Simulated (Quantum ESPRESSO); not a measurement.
# CaSe (Fm-3m): a volume series of phonon spectra

Wanted: mode Grüneisen parameters of CaSe and a free-energy fit over volumes.

What experiment has found for this phase:
- heat capacity C_P per formula unit 48.1 J/mol/K near room temperature (given in “High-Throughput Prediction of Finite-Temperature Properties using the Quasi-Harmonic Approximation”, 2016, arXiv:1603.06924)

Program: Quantum ESPRESSO 7.5. Level of theory: DFT LDA, scalar-relativistic, plane waves, GBRV ultrasoft pseudopotentials. Results are calculated unless marked as measured.

The database entry behind the starting cell differs from later determinations by our own check (0.1 to 0.3 % short, probably kX units), so it need not match the best structure at ambient conditions.

## Step 1: Set-up

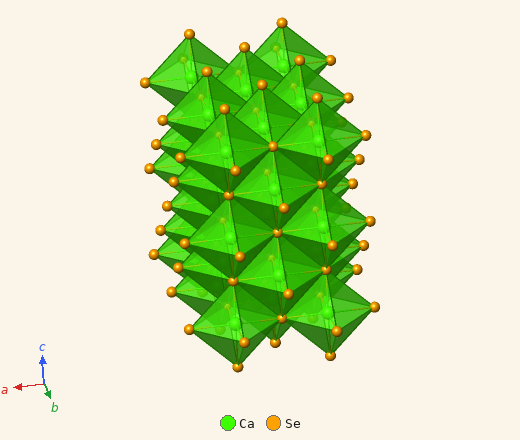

Start, viewed from a free direction; calcium green, selenium orange. 1×2×2 cells are drawn. This picture shows the conventional cell, with its axes. Some periodic images of atoms are drawn too.

## Step 2: Probe on a coarse mesh

Before spending time, one coarse run tells the gap and the pressure of the starting cell.

probe.in

```
 &control
    calculation='scf',
    prefix='x',
    outdir='./tmp',
    pseudo_dir='./pseudo',
    tprnfor=.true.,
    tstress=.true.,
    verbosity='high',
 /
 &system
    ibrav=0,
    nat=2,
    ntyp=2,
    ecutwfc=40.0,
    ecutrho=240.0,
    occupations='smearing',
    smearing='gaussian',
    degauss=0.01,
 /
 &electrons
    conv_thr=1.0d-07,
    mixing_beta=0.7,
    electron_maxstep=100,
 /
ATOMIC_SPECIES
 Ca     40.0780  Ca.upf
 Se     78.9710  Se.upf
CELL_PARAMETERS angstrom
     0.000000000    2.956000000    2.956000000
     2.956000000    0.000000000    2.956000000
     2.956000000    2.956000000    0.000000000
ATOMIC_POSITIONS crystal
 Ca     0.000000000   0.000000000   0.000000000
 Se     0.500000000   0.500000000   0.500000000
K_POINTS automatic
 6 6 6 0 0 0
```

On the command line:

```
OMP_NUM_THREADS=1 mpirun -n 4 pw.x -nk 4 -in probe.in > probe.out
```

What it wrote:

```text
Program PWSCF v.7.5

     This program is part of the open-source Quantum ESPRESSO suite
     for quantum simulation of materials; please cite
         "P. Giannozzi et al., J. Phys.:Condens. Matter 21 395502 (2009);
         "P. Giannozzi et al., J. Phys.:Condens. Matter 29 465901 (2017);
         "P. Giannozzi et al., J. Chem. Phys. 152 154105 (2020);
     in publications or presentations arising from this work. More details at

     Message from routine setup:
     using ibrav=0 with symmetry is DISCOURAGED, use correct ibrav instead

     G-vector sticks info
     --------------------
     sticks:   dense  smooth     PW     G-vecs:    dense   smooth      PW
     Sum        1039     685    211                22075    11935    2085

     Using Slab Decomposition

     bravais-lattice index     =            0
     lattice parameter (alat)  =       7.8998  a.u.
     unit-cell volume          =     348.6100 (a.u.)^3
     number of atoms/cell      =            2
     number of atomic types    =            2
     number of electrons       =        16.00
     number of Kohn-Sham states=           12
     kinetic-energy cutoff     =      40.0000  Ry
     charge density cutoff     =     240.0000  Ry
     scf convergence threshold =      1.0E-07
     mixing beta               =       0.7000
     number of iterations used =            8  plain     mixing
     Exchange-correlation= SLA  PZ   NOGX NOGC
                           (   1   1   0   0   0   0   0)

     celldm(1)=   7.899840  celldm(2)=   0.000000  celldm(3)=   0.000000
     celldm(4)=   0.000000  celldm(5)=   0.000000  celldm(6)=   0.000000

     crystal axes: (cart. coord. in units of alat)
               a(1) = (   0.000000   0.707107   0.707107 )
               a(2) = (   0.707107   0.000000   0.707107 )
               a(3) = (   0.707107   0.707107   0.000000 )

     reciprocal axes: (cart. coord. in units 2 pi/alat)
               b(1) = ( -0.707107  0.707107  0.707107 )
               b(2) = (  0.707107 -0.707107  0.707107 )
               b(3) = (  0.707107  0.707107 -0.707107 )

     PseudoPot. # 1 for Ca read from file:
     ./pseudo/Ca.upf
     Pseudo is Ultrasoft + core correction, Zval = 10.0
     Using radial grid of  845 points,  6 beta functions with:
                l(1) =   0
                l(2) =   0
                l(3) =   1
                l(4) =   1
                l(5) =   2
                l(6) =   2
     Q(r) pseudized with  8 coefficients,  rinner =    1.500   1.500   1.500
                                                       1.500   1.500

     PseudoPot. # 2 for Se read from file:
     ./pseudo/Se.upf
     Pseudo is Ultrasoft + core correction, Zval =  6.0
     Using radial grid of  877 points,  6 beta functions with:
                l(1) =   0
                l(2) =   0
                l(3) =   1
                l(4) =   1
                l(5) =   2
                l(6) =   2
     Q(r) pseudized with  8 coefficients,  rinner =    1.300   1.300   1.300
                                                       1.300   1.300

     atomic species   valence    mass     pseudopotential
     Ca               10.00    40.07800     Ca( 1.00)
     Se                6.00    78.97100     Se( 1.00)

     48 Sym. Ops., with inversion, found

                                    s                        frac. trans.

      isym =  1     identity

 cryst.   s( 1) = (     1          0          0      )
                  (     0          1          0      )
                  (     0          0          1      )

 cart.    s( 1) = (  1.0000000 -0.0000000  0.0000000 )
                  ( -0.0000000  1.0000000  0.0000000 )
                  ( -0.0000000  0.0000000  1.0000000 )

      isym =  2     180 deg rotation - cart. axis [0,0,1]

 cryst.   s( 2) = (     0          1         -1      )
                  (     1          0         -1      )
                  (     0          0         -1      )

 cart.    s( 2) = ( -1.0000000  0.0000000  0.0000000 )
                  (  0.0000000 -1.0000000  0.0000000 )
                  (  0.0000000 -0.0000000  1.0000000 )

      isym =  3     180 deg rotation - cart. axis [0,1,0]

 cryst.   s( 3) = (     0         -1          1      )
                  (     0         -1          0      )
                  (     1         -1          0      )

 cart.    s( 3) = ( -1.0000000 -0.0000000 -0.0000000 )
                  (  0.0000000  1.0000000 -0.0000000 )
                  (  0.0000000  0.0000000 -1.0000000 )

      isym =  4     180 deg rotation - cart. axis [1,0,0]

 cryst.   s( 4) = (    -1          0          0      )
                  (    -1          0          1      )
                  (    -1          1          0      )

 cart.    s( 4) = (  1.0000000  0.0000000 -0.0000000 )
                  ( -0.0000000 -1.0000000 -0.0000000 )
                  ( -0.0000000 -0.0000000 -1.0000000 )

      isym =  5     180 deg rotation - cart. axis [1,1,0]

 cryst.   s( 5) = (    -1          0          1      )
[...]
cart.    s( 5) = ( -0.0000000  1.0000000 -0.0000000 )
[...]
isym =  6     180 deg rotation - cart. axis [1,-1,0]

 cryst.   s( 6) = (     0         -1          0      )
[...]
cart.    s( 6) = (  0.0000000 -1.0000000 -0.0000000 )
[...]
isym =  7      90 deg rotation - cart. axis [0,0,-1]

 cryst.   s( 7) = (     0          1          0      )
[...]
cart.    s( 7) = (  0.0000000  1.0000000  0.0000000 )
[...]
isym =  8      90 deg rotation - cart. axis [0,0,1]

 cryst.   s( 8) = (     1          0         -1      )
[...]
cart.    s( 8) = ( -0.0000000 -1.0000000  0.0000000 )
[...]
isym =  9     180 deg rotation - cart. axis [1,0,1]

 cryst.   s( 9) = (    -1          1          0      )
[...]
cart.    s( 9) = (  0.0000000  0.0000000  1.0000000 )
[...]
isym = 10     180 deg rotation - cart. axis [-1,0,1]

 cryst.   s(10) = (     0          0         -1      )
[...]
cart.    s(10) = ( -0.0000000  0.0000000 -1.0000000 )
[...]
isym = 11      90 deg rotation - cart. axis [0,1,0]

 cryst.   s(11) = (     0          0          1      )
[...]
cart.    s(11) = ( -0.0000000 -0.0000000  1.0000000 )
[...]
isym = 12      90 deg rotation - cart. axis [0,-1,0]

 cryst.   s(12) = (     1         -1          0      )
[...]
10.1358  11.0975  11.1255  11.1255

     occupation numbers
     1.0000   1.0000   1.0000   1.0000   1.0000   1.0000   1.0000   1.0000
     0.0000   0.0000   0.0000   0.0000

          k = 0.2357 0.0000-0.0000 (  1475 PWs)   bands (ev):

   -33.5873 -14.8511 -14.8318 -14.8318  -5.9047   4.2932   5.3967   5.3967
     8.7729   9.6488  10.1073  10.2284

     occupation numbers
     1.0000   1.0000   1.0000   1.0000   1.0000   1.0000   1.0000   1.0000
     0.0000   0.0000   0.0000   0.0000

          k = 0.3536 0.1179-0.1179 (  1484 PWs)   bands (ev):

   -33.5842 -14.8938 -14.8383 -14.8371  -5.6577   3.3815   4.7645   4.9739
     8.8687  10.4461  10.6250  11.1683

     occupation numbers
     1.0000   1.0000   1.0000   1.0000   1.0000   1.0000   1.0000   1.0000
     0.0000   0.0000   0.0000   0.0000

          k =-0.2357-0.4714 0.4714 (  1493 PWs)   bands (ev):

   -33.5818 -14.9286 -14.8465 -14.8381  -5.4321   2.7585   4.2730   4.6090
     9.6638  11.1062  11.2379  11.4427

     occupation numbers
     1.0000   1.0000   1.0000   1.0000   1.0000   1.0000   1.0000   1.0000
     0.0000   0.0000   0.0000   0.0000

          k =-0.1179-0.3536 0.3536 (  1487 PWs)   bands (ev):

   -33.5824 -14.9207 -14.8514 -14.8315  -5.4725   2.8736   4.3509   4.5911
    10.0794  10.6199  11.0257  11.3229

     occupation numbers
     1.0000   1.0000   1.0000   1.0000   1.0000   1.0000   1.0000   1.0000
     0.0000   0.0000   0.0000   0.0000

          k = 0.0000-0.2357 0.2357 (  1492 PWs)   bands (ev):

[...]
occupation numbers
[...]
k = 0.4714 0.0000-0.0000 (  1479 PWs)   bands (ev):

[...]
occupation numbers
[...]
k =-0.1179-0.5893 0.5893 (  1492 PWs)   bands (ev):

[...]
occupation numbers
[...]
k =-0.0000-0.4714 0.4714 (  1484 PWs)   bands (ev):

[...]
occupation numbers
[...]
k =-0.7071 0.0000 0.0000 (  1524 PWs)   bands (ev):

   -33.5800 -14.9109 -14.8582 -14.8582  -5.5258   3.2199   4.8255   4.8255
     7.6366  10.6075  10.7060  11.6691

     occupation numbers
     1.0000   1.0000   1.0000   1.0000   1.0000   1.0000   1.0000   1.0000
     0.0000   0.0000   0.0000   0.0000

          k =-0.2357-0.4714 0.7071 (  1492 PWs)   bands (ev):

   -33.5818 -14.9051 -14.8614 -14.8419  -5.5035   3.1580   4.3555   4.5607
     9.1960  10.6843  11.1738  11.3352

     occupation numbers
     1.0000   1.0000   1.0000   1.0000   1.0000   1.0000   1.0000   1.0000
     0.0000   0.0000   0.0000   0.0000

          k =-0.1179-0.3536 0.5893 (  1498 PWs)   bands (ev):

   -33.5805 -14.9078 -14.8713 -14.8489  -5.4248   3.1976   3.9268   4.4081
    10.0643  10.1371  11.3675  11.5455

     occupation numbers
     1.0000   1.0000   1.0000   1.0000   1.0000   1.0000   1.0000   1.0000
     0.0000   0.0000   0.0000   0.0000

          k =-0.7071 0.2357 0.0000 (  1494 PWs)   bands (ev):

   -33.5799 -14.8977 -14.8714 -14.8636  -5.4570   3.4575   4.1646   4.2266
     8.9456  10.8062  10.9758  11.4556

     occupation numbers
     1.0000   1.0000   1.0000   1.0000   1.0000   1.0000   1.0000   1.0000
     0.0000   0.0000   0.0000   0.0000

     the Fermi energy is     7.0712 ev

!    total energy              =    -118.40402745 Ry
     estimated scf accuracy    <       0.00000004 Ry
     smearing contrib. (-TS)   =      -0.00000000 Ry
     internal energy E=F+TS    =    -118.40402745 Ry

     The total energy is F=E-TS. E is the sum of the following terms:
     one-electron contribution =     -29.13027371 Ry
     hartree contribution      =      19.37949294 Ry
     xc contribution           =     -41.13578516 Ry
     ewald contribution        =     -67.51746152 Ry

     convergence has been achieved in   6 iterations

     Forces acting on atoms (cartesian axes, Ry/au):

     atom    1 type  1   force =    -0.00000000   -0.00000000    0.00000000
     atom    2 type  2   force =    -0.00000000    0.00000000    0.00000000
     The non-local contrib.  to forces
     atom    1 type  1   force =     0.00000000    0.00000000    0.00000000
     atom    2 type  2   force =    -0.00000000    0.00000000    0.00000000
     The ionic contribution  to forces
     atom    1 type  1   force =    -0.00000000   -0.00000000   -0.00000000
     atom    2 type  2   force =    -0.00000000    0.00000000   -0.00000000
     The local contribution  to forces
     atom    1 type  1   force =    -0.00000000    0.00000000   -0.00000000
     atom    2 type  2   force =     0.00000000   -0.00000000    0.00000000
     The core correction contribution to forces
     atom    1 type  1   force =    -0.00000000    0.00000000   -0.00000000
     atom    2 type  2   force =     0.00000000    0.00000000    0.00000000
     The Hubbard contrib.    to forces
     atom    1 type  1   force =     0.00000000    0.00000000    0.00000000
     atom    2 type  2   force =     0.00000000    0.00000000    0.00000000
     The SCF correction term to forces
     atom    1 type  1   force =    -0.00000000    0.00000000    0.00000000
     atom    2 type  2   force =    -0.00000000   -0.00000000   -0.00000000

     Total force =     0.000000     Total SCF correction =     0.000000

     Computing stress (Cartesian axis) and pressure

          total   stress  (Ry/bohr**3)                   (kbar)     P=      -31.21
  -0.00021219   0.00000000   0.00000000          -31.21        0.00        0.00
   0.00000000  -0.00021219   0.00000000            0.00      -31.21        0.00
   0.00000000   0.00000000  -0.00021219            0.00        0.00      -31.21

     kinetic stress (kbar)   7563.22     -0.00     -0.00
                               -0.00   7563.22     -0.00
                               -0.00     -0.00   7563.22

     local   stress (kbar)  -2608.72     -0.00     -0.00
                               -0.00  -2608.72      0.00
                               -0.00      0.00  -2608.72

     nonloc. stress (kbar)   4224.81     -0.00     -0.00
                               -0.00   4224.81     -0.00
                               -0.00     -0.00   4224.81

     hartree stress (kbar)   2725.89      0.00      0.00
                                0.00   2725.89      0.00
                                0.00      0.00   2725.89

     exc-cor stress (kbar)   8870.72      0.00      0.00
                                0.00   8870.72      0.00
                                0.00      0.00   8870.72

     corecor stress (kbar) -11310.21      0.00      0.00
                                0.00 -11310.21     -0.00
                                0.00     -0.00 -11310.21

     ewald   stress (kbar)  -9496.92      0.00      0.00
                                0.00  -9496.92      0.00
                                0.00      0.00  -9496.92

     hubbard stress (kbar)      0.00      0.00      0.00
                                0.00      0.00      0.00
                                0.00      0.00      0.00

     DFT-D   stress (kbar)      0.00      0.00      0.00
[...]
XDM     stress (kbar)      0.00      0.00      0.00
[...]
dft-nl  stress (kbar)      0.00      0.00      0.00
                                0.00      0.00      0.00
                                0.00      0.00      0.00

     TS-vdW  stress (kbar)      0.00      0.00      0.00
                                0.00      0.00      0.00
                                0.00      0.00      0.00

     MDB     stress (kbar)      0.00      0.00      0.00
                                0.00      0.00      0.00
                                0.00      0.00      0.00

     3D-RISM stress (kbar)      0.00      0.00      0.00
                                0.00      0.00      0.00
                                0.00      0.00      0.00

     Writing all to output data dir ./tmp/x.save/ :
     XML data file, charge density, pseudopotentials, collected wavefunctions

   JOB DONE.
```

Wall time 2.7 s (4 MPI ranks of Arm Neoverse V1, shared host); 10 s of CPU time.

This step gave:

```yaml
volume_per_atom: 25.83 Å³
pressure: -3.121 GPa
gap_on_the_k_mesh: 1.866 eV
```

The start is under -3.1 GPa at this level and looks like an insulator or semiconductor on this mesh.

(Part 1 of 8 ends here.)

[Logs are printed without paths, hosts, clocks, repeated set-up lines and the standing remarks that a program may print on its own settings, such as how far it seeks lower states.]

[Hosts, paths, dates, database ids (printed as entryN), source tags and the programs' standing remarks are cut or masked in the printed files.]

[A step with changed settings may run another functional than the one named; its input shows which.]

[Of the runs on displaced cells, only some may be shown.]
